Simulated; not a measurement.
**C (Fd-3m): refractive index against wavelength**

The refractive index of C (Fd-3m) below the direct gap (5.59 eV on the mesh) is read from one computed spectrum, n = √(Re ε).

The structure is cubic, space group Fd-3m (No. 227). The conventional cell has a = 3.567 Å, b = 3.567 Å, c = 3.567 Å, α = 90.00°, β = 90.00°, γ = 90.00°. C on site a has 4 C at 1.54 Å as nearest neighbours.

Method: PBE, independent particles, k-mesh 12×12×12 with interpolation inside its cells, Gaussian parameter 0.1 eV.

Launch of the response step: `dft run input.yaml --threads 4 --pin off --max-ram 8192MiB --backend cpu --events-out ev --progress --plain --runs-dir out`. The run took 4 s, on 4 threads of Intel(R) Xeon(R) Processor @ 2.50GHz (Skylake/Cascade Lake), with other jobs on the host.

```tsv
wavelength (nm)	photon energy E (eV)	n
700	1.771	2.4709
633	1.959	2.4779
532	2.331	2.4944
450	2.755	2.5177
405	3.061	2.5379
365	3.397	2.5640
308	4.025	?
```

In the single-oscillator model n² − 1 = E₀E_d/(E₀² − E²), so 1/(n² − 1) = E₀/E_d − E²/(E₀E_d) is linear in E².

Working, on the rows shown:

| x = E² (eV²) | y = 1/(n² − 1) |
| --- | --- |
| 3.13716 | 0.195873 |
| 3.83641 | 0.194553 |
| 5.43137 | 0.191496 |
| 7.59115 | 0.187308 |
| 9.37179 | 0.183792 |
| 11.5384 | 0.179401 |

Means: x̄ = 6.8177, ȳ = 0.18874. Σ(x − x̄)(y − ȳ) = -0.1052, Σ(x − x̄)² = 53.76. Slope = -0.1052 / 53.76 = -0.001957; intercept = ȳ − slope · x̄ = 0.20208. Turned back into n, the line misses the rows shown by at most 0.00058.

Question: Fill in the last column of the withheld row.

Answer: At x = 16.204 the line gives y = 0.17036, that is 2.6210. The run gave 2.6270, so the extrapolation is off by 0.006, 4 % of the range in the table.

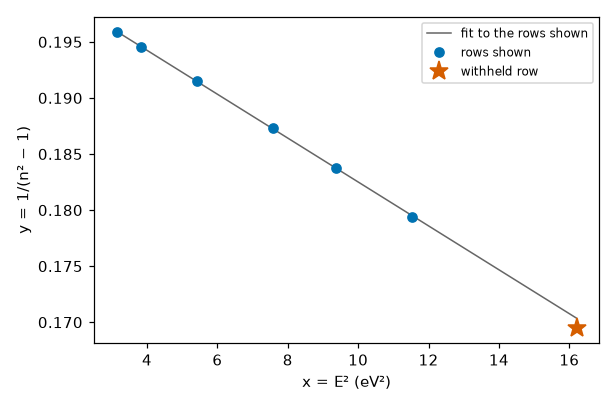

Refitted with all rows, the slope is -0.002014 and the intercept 0.20241. These give E₀ = √(intercept/−slope) = 10.03 eV and E_d = E₀/intercept = 49.5 eV; E₀ is 1.8 times the direct gap. The electronic limit at long wavelengths, without lattice vibrations, is n = √(1 + 1/intercept) = 2.437. Excitons are left out and so are local fields; PBE gaps are as a rule too small.

[Logs are printed without paths, hosts, clocks, repeated set-up lines and the standing remarks that a program may print on its own settings, such as how far it seeks lower states.]
